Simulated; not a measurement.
## Where V_O (site 2) puts its levels in the gap of NbInO4 (P2/c)

Charge states of V_O (site 2) in NbInO4 (P2/c), set against the band edges. Model: a cell of 24 host atoms with 1 O taken out.

Main program and level: unnamed code; place-levels on PBEsol runs: charge-transition levels and formation energies with image-charge correction and potential alignment at the atomic sites; PAW set soft_1.

The experiments to compare with:

For InNbO4, monoclinic wolframite-type (ground powder from earlier studies, 300 K), “Accurate Determination of the Band-Gap Energy of the Rare-Earth Niobate Series” (2024, arxiv:2401.13477) gives, by diffuse reflectance: band gap (direct gap from Elliott-Toyozawa fit) 4.7 eV [Model-dependent: Elliott-Toyozawa fit to powder Kubelka-Munk spectrum; Tauc analysis …].

**1. Set-up**

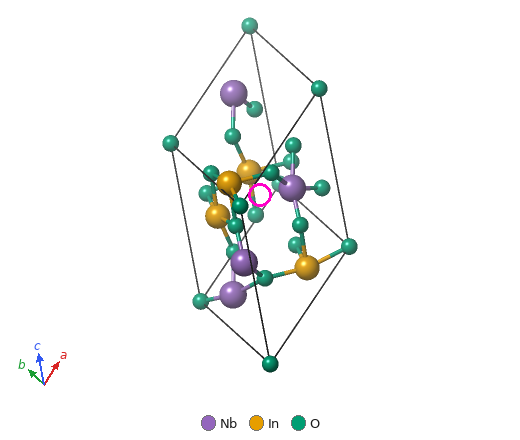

Start, viewed slightly off an axis; niobium purple, indium orange, oxygen teal. A ring marks the centre wherever it is empty. Bonds to atoms that aren't drawn are left out. Some periodic images of atoms are drawn too.

The cell holds 23 atoms: 4 Nb, 4 In and 15 O. Its edges and angles: a = 7.749 Å, b = 7.007 Å, c = 7.557 Å, α = 64.2°, β = 55.5°, γ = 61.4°. It derives from NbInO4 (space group P2/c). Nearest the centre at fractional (0.130, 0.771, 0.489): Nb1 at 1.88 Å, In7 at 2.15 Å, In6 at 2.24 Å, O22 at 2.81 Å, O14 at 2.82 Å, O12 at 2.88 Å, O16 at 2.88 Å, O10 at 2.92 Å.

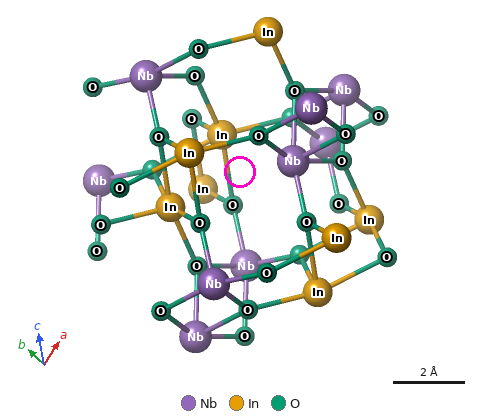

The atoms within 5 Å of the centre. A ring marks the centre wherever it is empty.

Screening for the image-charge correction: ε∞ = principal values (5.11, 5.33, 5.60), ε0 = principal values (17.26, 18.81, 26.69), from a response run on this crystal (DFPT, PBEsol) at that run's own cell.

The cell's shortest repeat is 7.0 Å.

**2. Charge states**

Levels follow from differences of total energies between charge states, each relaxed by itself.

Each atom starts 0.05 Å or so off its site in a random direction. Forces are taken at one point at (¼, ¼, ¼). The cell holds 1 electron more than the neutral one, with a uniform background that keeps it neutral on the whole. The electron count is odd, so at least one spin is unpaired; this run locks the moment at 1 μB.

The sampling was tested on the host first: at the k-points planned (1x1x1 shifted 0.25 0.25 0.25) its energy lies 0.004 eV an atom from the dense-mesh value, under the bound of 0.02 eV set for this test; that bounds the host's error, not the defect's.

One state's input; the others differ in charge, spin, start and seed, and in occupations where the table says so.

qm1_M1.relax/input.yaml reads:

```yaml
crystal:
  lattice:
    - [-0.08358643, 5.79628441, 5.14261043]
    - [4.76602246, 0.0, 5.13678082]
    - [4.84960888, 5.79628441, -0.00582962]
  atoms:
    - { symbol: Nb, position: [0.28665504, 0.46334496, 0.53665504] }
    - { symbol: Nb, position: [0.78665504, 0.96334496, 0.03665504] }
    - { symbol: Nb, position: [0.21334496, 0.03665504, 0.96334496] }
    - { symbol: Nb, position: [0.71334496, 0.53665504, 0.46334496] }
    - { symbol: In, position: [0.28468188, 0.46531812, 0.03468188] }
    - { symbol: In, position: [0.78468188, 0.96531812, 0.53468188] }
    - { symbol: In, position: [0.21531812, 0.03468188, 0.46531812] }
    - { symbol: In, position: [0.71531812, 0.53468188, 0.96531812] }
    - { symbol: O, position: [0.26101039, 0.13982246, 0.1197283] }
    - { symbol: O, position: [0.76101039, 0.63982246, 0.6197283] }
    - { symbol: O, position: [0.3697283, 0.72943886, 0.01101039] }
    - { symbol: O, position: [0.8697283, 0.22943886, 0.51101039] }
    - { symbol: O, position: [0.23898961, 0.36017754, 0.3802717] }
    - { symbol: O, position: [0.73898961, 0.86017754, 0.8802717] }
    - { symbol: O, position: [0.6302717, 0.27056114, 0.98898961] }
    - { symbol: O, position: [0.06065518, 0.37698403, 0.83740656] }
    - { symbol: O, position: [0.56065518, 0.87698403, 0.33740656] }
    - { symbol: O, position: [0.08740656, 0.97495424, 0.81065518] }
    - { symbol: O, position: [0.58740656, 0.47495424, 0.31065518] }
    - { symbol: O, position: [0.43934482, 0.12301597, 0.66259344] }
    - { symbol: O, position: [0.93934482, 0.62301597, 0.16259344] }
    - { symbol: O, position: [0.41259344, 0.52504576, 0.68934482] }
    - { symbol: O, position: [0.91259344, 0.02504576, 0.18934482] }
  host:
    repeats: [1, 1, 1]
    atoms:
      - { symbol: Nb, position: [0.28665504, 0.46334496, 0.53665504] }
      - { symbol: Nb, position: [0.78665504, 0.96334496, 0.03665504] }
      # ... 22 more atoms of the perfect host
total_charge: -1
basis:
  ecutwfc: 420
  xc_grid: 2
hamiltonian:
  xc: pbesol
  pseudopotentials: { kind: paw, paw: { folder: soft_1 }, xc_functional: pbe }
kpoints:
  mp_grid: { grid: [1, 1, 1], shift: [0.25, 0.25, 0.25] }
magnetization:
  spin_polarized: true
  initial_magnetization: 1
  spin_locking: { lock_magnetization: hard }
scf:
  occupations: { method: fixed }
  max_iter: 100
output:
  forces: true
  charged_corrections:
    epsilon: [[5.36, 0.0, 0.09], [0.0, 5.11, 0.0], [0.09, 0.0, 5.57]]
    static_epsilon: [[21.05, 0.0, 3.55], [0.0, 17.26, 0.0], [3.55, 0.0, 24.45]]
    defect_position: [0.130272, 0.770561, 0.48899]
relax:
  f_tol: 0.02
  max_steps: 80
  random_displacement: { amplitude: 0.05, seed: 8893 }
checkpoint:
  write: "../qm1_M1.relax.run"
  compress: false
  write_wavefunctions: true
  write_every: 100000
```

Command:

```
dft run input.yaml --threads 4 --pin off --max-ram 15073MiB --backend cpu --events-out ev --progress --plain --runs-dir out
```

The relaxed structure is kept and the sampling changed to a 2×2×2 shifted mesh.

The run of this state that the levels use, under PBEsol:

qm1_M1.point/input.yaml reads:

```yaml
crystal:
  checkpoint: "../qm1_M1.relax.run"
  host: checkpoint
total_charge: -1
basis:
  ecutwfc: 420
  xc_grid: 2
hamiltonian:
  xc: pbesol
  pseudopotentials: { kind: paw, paw: { folder: soft_1 }, xc_functional: pbe }
kpoints:
  mp_grid: { grid: [2, 2, 2], shift: [0.5, 0.5, 0.5] }
magnetization:
  spin_polarized: true
  initial_magnetization: 1
  spin_locking: { lock_magnetization: hard }
scf:
  occupations: { method: fermi_dirac, width: 0.01 }
  max_iter: 100
output:
  forces: true
  eigenvalues: true
  charged_corrections:
    epsilon: [[5.36, 0.0, 0.09], [0.0, 5.11, 0.0], [0.09, 0.0, 5.57]]
    static_epsilon: [[21.05, 0.0, 3.55], [0.0, 17.26, 0.0], [3.55, 0.0, 24.45]]
    defect_position: [0.130272, 0.770561, 0.48899]
  eigenstates: { localisation: true }
  populations: true
  efg: {}
  band_densities: [{ bands: [v1, v1] }, { bands: [c1, c1] }]
  write_density: true
  write_potential: true
  volumetric_format: npy
checkpoint:
  read: "../qm1_M1.relax.run"
  write: "../qm1_M1.point.run"
  compress: false
  write_wavefunctions: false
  write_every: 100000
```

Relaxations under PBEsol at one point at (¼, ¼, ¼); times on 4 threads of Arm Neoverse V1, shared host:

```
charge  moment (μB)  occupations    outcome  steps  largest displacement against the far atoms (Å)  time
    −1            1        fixed  converged     13                                            0.66  45 s
     0            0        fixed  converged     17                                            0.68  27 s
    +1            1        fixed  converged     11                                            0.35  35 s
```

Single points under PBEsol at a 2×2×2 shifted mesh; times on 4 threads of Arm Neoverse V1, shared host:

```
charge  moment (μB)  occupations    outcome  time
    −1            1  fermi-dirac  converged  26 s
     0            0  fermi-dirac  converged  10 s
    +1            1  fermi-dirac  converged  21 s
```

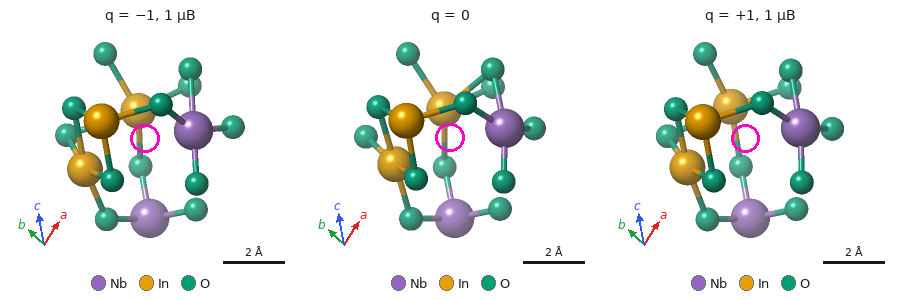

The structures near the centre after relaxation with PBEsol, by charge. A ring marks the centre wherever it is empty.

Distances (Å) from the ideal centre to the nearest atoms after relaxation with PBEsol:

```
charge  moment (μB)       1.       2.       3.      4.      5.      6.
    −1            1  In 1.57  Nb 1.98  In 2.24  O 2.74  O 2.75  O 2.86
     0            0  In 1.57  In 2.02  Nb 2.23  O 2.65  O 2.80  O 2.81
    +1            1  In 2.06  In 2.16  Nb 2.23  O 2.69  O 2.82  O 2.83
```

**3. place-levels, PBEsol, a 2×2×2 shifted mesh**

A charged cell interacts with its images and the background, and its potential has another zero than the host's. place-levels removes the first by a point-charge model, screened by the static dielectric constant since the ions have relaxed around the charge, and the second by comparing potentials at atoms far from the defect.

The host is a run of the defect-free crystal in the same cutoffs, grids and k-points, so that basis and sampling errors cancel in part in the differences. Its band edges come from a run of the primitive cell that searches the zone for them. Chemical potentials are energies per atom of O (O2 molecule), run with the same functional and cutoff.

levels.point.yaml reads:

```yaml
host:
  run: host.point.run
  levels_from: { run: edges.point.run }
states: [qm1_M1.point.run, q0.point.run, qp1_M1.point.run]
geometry_from:
  qm1_M1.point.run: qm1_M1.relax.run
  q0.point.run: q0.relax.run
  qp1_M1.point.run: qp1_M1.relax.run
  host.point.run: host.relax.run
chemical_potentials:
  O:
    energy: -558.291301
    dataset: <sha256 of the dataset>
epsilon:
  - [5.36, 0.0, 0.09]
  - [0.0, 5.11, 0.0]
  - [0.09, 0.0, 5.57]
static_epsilon:
  - [21.05, 0.0, 3.55]
  - [0.0, 17.26, 0.0]
  - [3.55, 0.0, 24.45]
vertical:
  - { from: qm1_M1.point.run, to: qm1_M1.point_neutral.run }
  - { from: qp1_M1.point.run, to: qp1_M1.point_neutral.run }
```

Command:

```
dft place-levels levels.point.yaml -- --threads 4 --pin off --max-ram 15073MiB
```

Numbers of over 12 decimals in the logs are rounded to 6 here.

Output:

```text
[... repeated set-up lines and file paths are left out, and long positions are rounded to six places ...]
(+1/0) 1.915 eV above the valence edge, 1.226 eV under the conduction edge
(0/-1) 3.346 eV above the valence edge (+3.483 eV without the band-filling correction), in the conduction band
formation energy of charge +1: +2.647 eV with the Fermi level at the valence edge
formation energy of charge 0: +4.562 eV with the Fermi level at the valence edge
formation energy of charge -1: +7.907 eV with the Fermi level at the valence edge
vertical -1 to 0: no energy, since no alignment is typed
  the change from vertical[0].from (qm1_M1.point.run) to vertical[0].to (qm1_M1.point_neutral.run): by its potential at epsilon [[5.36, 0, 0.09], [0, 5.11, 0], [0.09, 0, 5.57]] it stands at 0.225 0.476 0.485, with an rms radius of about 2.7 Å (1.9 1.4 1.3 Å [...]
vertical +1 to 0: no energy, since no alignment is typed
  the change from vertical[1].from (qp1_M1.point.run) to vertical[1].to (qp1_M1.point_neutral.run): by its potential at epsilon [[5.36, 0, 0.09], [0, 5.11, 0], [0.09, 0, 5.57]] it stands at 0.100 0.884 0.500, with an rms radius of about 1.9 Å (1.2 1.0 0.9 Å [...]
  edges by pbesol of host.levels_from (edges.point.run), its mesh sampled to repeats of 28.98 Å (the valence edge +0.098 eV and the conduction edge -0.150 eV from those of the host's own run), gap 3.141 eV; the host is sampled to repeats of 14.26 Å
  the defect's cells are sampled to repeats of 14.26 Å, like sampling
  charge +1: -48519.4681 eV with its correction of -0.241 eV, at epsilon [[21.05, 0, 3.55], [0, 17.26, 0], [3.55, 0, 24.45]], aligned at sites: -0.3924 eV, mean over 7 atomic sites at or beyond 3.50 Å from the host's site at [0.1308, 0.7749, 0.4820] by the [...]
  charge 0: +0.000 eV for its dipole among its images, +0.000 omitted
  charge -1: -48496.3969 eV with its correction of +0.347 eV, at epsilon [[21.05, 0, 3.55], [0, 17.26, 0], [3.55, 0, 24.45]], aligned at sites: -0.1949 eV, mean over 7 atomic sites at or beyond 3.50 Å from the host's site at [0.1308, 0.7749, 0.4820] by the [...]
  of states[2] (qp1_M1.point.run): it parts from the run at its places by a charge that spreads by about 1.2 Å along one vector (1.1 Å or more is wide), by its potential at epsilon [[5.36, 0, 0.09], [0, 5.11, 0], [0.09, 0, 5.57]], taken for that of held ions [...]
  of states[1] (q0.point.run): its alignment with the host at atomic sites is doubtful: the cell is too small to show whether the defect's potential has decayed: take a larger one
  of states[0] (qm1_M1.point.run): it parts from the run at its places by a charge that spreads by about 1.9 Å along one vector (1.1 Å or more is wide), by its potential at epsilon [[5.36, 0, 0.09], [0, 5.11, 0], [0.09, 0, 5.57]], taken for that of held ions [...]
  of vertical[0].from (qm1_M1.point.run): it parts from the run at its places by a charge that spreads by about 1.9 Å along one vector (1.1 Å or more is wide), by its potential at epsilon [[5.36, 0, 0.09], [0, 5.11, 0], [0.09, 0, 5.57]], taken for that of [...]
  of vertical[1].from (qp1_M1.point.run): it parts from the run at its places by a charge that spreads by about 1.2 Å along one vector (1.1 Å or more is wide), by its potential at epsilon [[5.36, 0, 0.09], [0, 5.11, 0], [0.09, 0, 5.57]], taken for that of [...]
```

Wall time 0.3 s (4 threads of Arm Neoverse V1, shared host).

Under PBEsol the gap is 3.14 eV, (+1/0) 1.91, (0/−1) 3.35 (outside the gap) (with band filling) eV.

Levels between the charges placed, in eV above the valence top:

```
        gap (eV)  (+1/0)  (0/−1)
PBEsol      3.14    1.91    3.35
```

Corrections by state:

```
charge  moment (μB)  image terms and alignment (eV)  band filling (eV)                                  ε used  over the lowest of its charge, as the program ranks them, band filling apart (eV)
    +1          1.0                          -0.241                  -  principal values (17.26, 18.81, 26.69)                                                                              0.000
     0          0.0                           0.000                  -                                       -                                                                              0.000
    −1          1.0                           0.347             -0.137  principal values (17.26, 18.81, 26.69)                                                                              0.000
```

The charged structures listed were also run neutral, and place-levels reads from each pair, by the potential or the spins, how wide the charge is by which they differ; that can be the carrier of either run.

```
charge  rms radius (Å)  spread where it is widest against the cell (Å)  wide from (Å)  reading
    +1             1.9                                            1.25           1.05     wide
    −1             2.7                                            1.85           1.05     wide
```

The neutral runs of these pairs need not share the spin of the lowest neutral state, and very wide values only mean spread over the cell.

From the program's caveats on the states, each cut to its opening words:

- charge +1 (1 μB): it parts from the run at its places by a charge that spreads by about 1.2 Å along one vector (1.1 Å or more is wide), by its potential at epsilon [[5.36, 0, [...]
- charge +1 (1 μB), 0, −1 (1 μB): its alignment with the host at atomic sites is doubtful: the cell is too small to show whether the defect's potential has decayed: take a larger one
- charge +1 (1 μB): the host's ions (past the first shell or, of a walk that freed a part, those that it held) aren't shown at rest: they stand up to 0.135 Å off their sites, 1.35 [...]
- charge −1 (1 μB): it parts from the run at its places by a charge that spreads by about 1.9 Å along one vector (1.1 Å or more is wide), by its potential at epsilon [[5.36, 0, [...]
- charge −1 (1 μB): a band-filling correction moves a carrier to the host's band edge, which changes its energy by -0.137 eV
- charge −1 (1 μB): the host's ions (past the first shell or, of a walk that freed a part, those that it held) aren't shown at rest: they stand up to 0.229 Å off their sites, 0.16 [...]

Chemical potentials of the elements' reference phases, run alike. Formation energies (elemental references), with the Fermi level at the valence top and at the conduction bottom (gap 3.14 eV):

```
charge  at valence top (eV)  at conduction bottom (eV)  correction included (eV)
    +1                 2.65                       5.79                     -0.24
     0                 4.56                       4.56                      0.00
    −1                 7.91                       4.77                      0.21
```

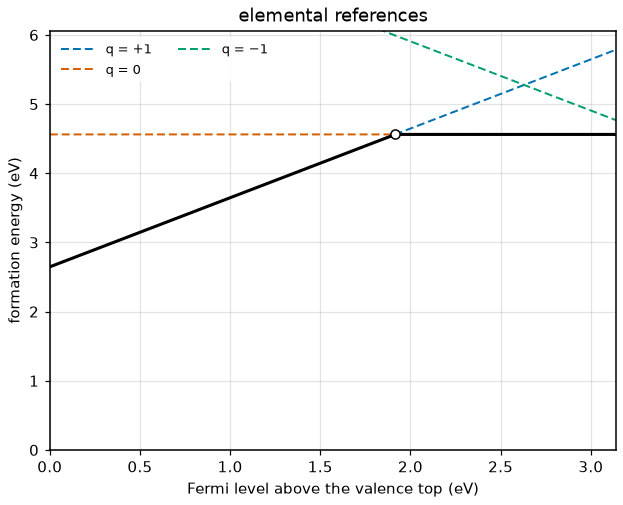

Formation energy against Fermi level; the thick line follows the lowest charge state and circles mark the transition levels.

**4. Effect of the sampling**

The relaxations' own energies give the levels at their sampling, for comparison.

levels.relax_mesh.yaml reads:

```yaml
host:
  run: host.relax.run
  levels_from: { run: edges.relax.run }
states: [qm1_M1.relax.run, q0.relax.run, qp1_M1.relax.run]
chemical_potentials:
  O:
    energy: -558.291301
    dataset: <sha256 of the dataset>
```

Command:

```
dft place-levels levels.relax_mesh.yaml -- --threads 4 --pin off --max-ram 15073MiB
```

Output:

```text
(+1/0) 1.839 eV above the valence edge, 1.302 eV under the conduction edge
[...]
formation energy of charge +1: +2.725 eV with the Fermi level at the valence edge
formation energy of charge 0: +4.564 eV with the Fermi level at the valence edge
formation energy of charge -1: +7.919 eV with the Fermi level at the valence edge
  edges by pbesol of host.levels_from (edges.relax.run), its mesh sampled to repeats of 28.98 Å (the valence edge +0.246 eV and the conduction edge -0.350 eV from those of the host's own run), gap 3.141 eV; the host is sampled to repeats of 7.13 Å
[... the lines on each state left out ...]
```

It took 0.13 s on 4 threads.

Levels between neighbouring charges, in eV above the valence top:

```
                        gap (eV)  (+1/0)  (0/−1)
one point at (¼, ¼, ¼)      3.14    1.84    3.36
  a 2×2×2 shifted mesh      3.14    1.91    3.35
```

Going from one point at (¼, ¼, ¼) to a 2×2×2 shifted mesh moves the levels that carry no band-filling term by up to 0.08 eV and formation energies against the elements by up to 0.08 eV; band-filling terms, which differ between samplings, are in these energies.

**5. Placing the levels, PBEsol, threads 1**

The energy is taken again at a 2×2×2 shifted mesh, on the same structure.

qm1_M1.s0/input.yaml, as its differences from qm1_M1.point/input.yaml of step 2:

```diff
@@ -26,12 +26,4 @@
     defect_position: [0.130272, 0.770561, 0.48899]
-  eigenstates: { localisation: true }
-  populations: true
-  efg: {}
-  band_densities: [{ bands: [v1, v1] }, { bands: [c1, c1] }]
-  write_density: true
-  write_potential: true
-  volumetric_format: npy
 checkpoint:
-  read: "../qm1_M1.relax.run"
-  write: "../qm1_M1.point.run"
+  write: "../qm1_M1.s0.run"
   compress: false
```

Wall time 86 s (1 thread); peak memory 0.79 GiB.

levels.s0.yaml reads:

```yaml
host:
  run: host.s0.run
  levels_from: { run: edges.s0.run }
states: [qm1_M1.s0.run, q0.s0.run, qp1_M1.s0.run]
geometry_from:
  qm1_M1.s0.run: qm1_M1.relax.run
  q0.s0.run: q0.relax.run
  qp1_M1.s0.run: qp1_M1.relax.run
  host.s0.run: host.relax.run
```

Command:

```
dft place-levels levels.s0.yaml -- --threads 1 --pin off --max-ram 15073MiB
```

Output:

```text
(+1/0) 1.915 eV above the valence edge, 1.226 eV under the conduction edge
[...]
edges by pbesol of host.levels_from (edges.s0.run), its mesh sampled to repeats of 28.98 Å (the valence edge +0.098 eV and the conduction edge -0.150 eV from those of the host's own run), gap 3.141 eV; the host is sampled to repeats of 14.26 Å
[... the lines on each state left out ...]
```

The job ended after 0.19 s (1 thread).

Under PBEsol the gap is 3.14 eV, (+1/0) 1.91, (0/−1) 3.35 (outside the gap) (with band filling) eV.

**6. Placing the levels, PBEsol, threads 2**

qm1_M1.s1/input.yaml, as its differences from qm1_M1.s0/input.yaml of step 5:

```diff
@@ -27,3 +27,3 @@
 checkpoint:
-  write: "../qm1_M1.s0.run"
+  write: "../qm1_M1.s1.run"
   compress: false
```

Run time: 44 s. Hardware: 2 threads; peak memory 0.81 GiB.

levels.s1.yaml reads:

```yaml
host:
  run: host.s1.run
  levels_from: { run: edges.s1.run }
states: [qm1_M1.s1.run, q0.s1.run, qp1_M1.s1.run]
geometry_from:
  qm1_M1.s1.run: qm1_M1.relax.run
  q0.s1.run: q0.relax.run
  qp1_M1.s1.run: qp1_M1.relax.run
  host.s1.run: host.relax.run
```

Command:

```
dft place-levels levels.s1.yaml -- --threads 2 --pin off --max-ram 15073MiB
```

Output:

```text
(+1/0) 1.915 eV above the valence edge, 1.226 eV under the conduction edge
[...]
[... the lines on each state left out ...]
```

Wall time 0.19 s (2 threads).

Under PBEsol the gap is 3.14 eV, (+1/0) 1.91, (0/−1) 3.35 (outside the gap) (with band filling) eV; the stage before (PBEsol) gave a gap of 3.14 eV and levels within 0.00 eV of these.

(Part 1 of 2 ends here.)

[Logs are printed without paths, hosts, clocks, repeated set-up lines and the standing remarks that a program may print on its own settings, such as how far it seeks lower states.]

[Hosts, paths, dates, database ids (printed as entryN), source tags and the programs' standing remarks are cut or masked in the printed files.]

[Where a table of states has a column of steps, it counts the stored structures, which are thinned; the runs took as many ionic steps or more.]

[A defect's name tells the site on which it was built; relaxed atoms can leave that site.]

[For some hosts the program warned that the k-mesh of the response run may be too coarse for force constants and the static dielectric constant; such warnings are not shown here.]
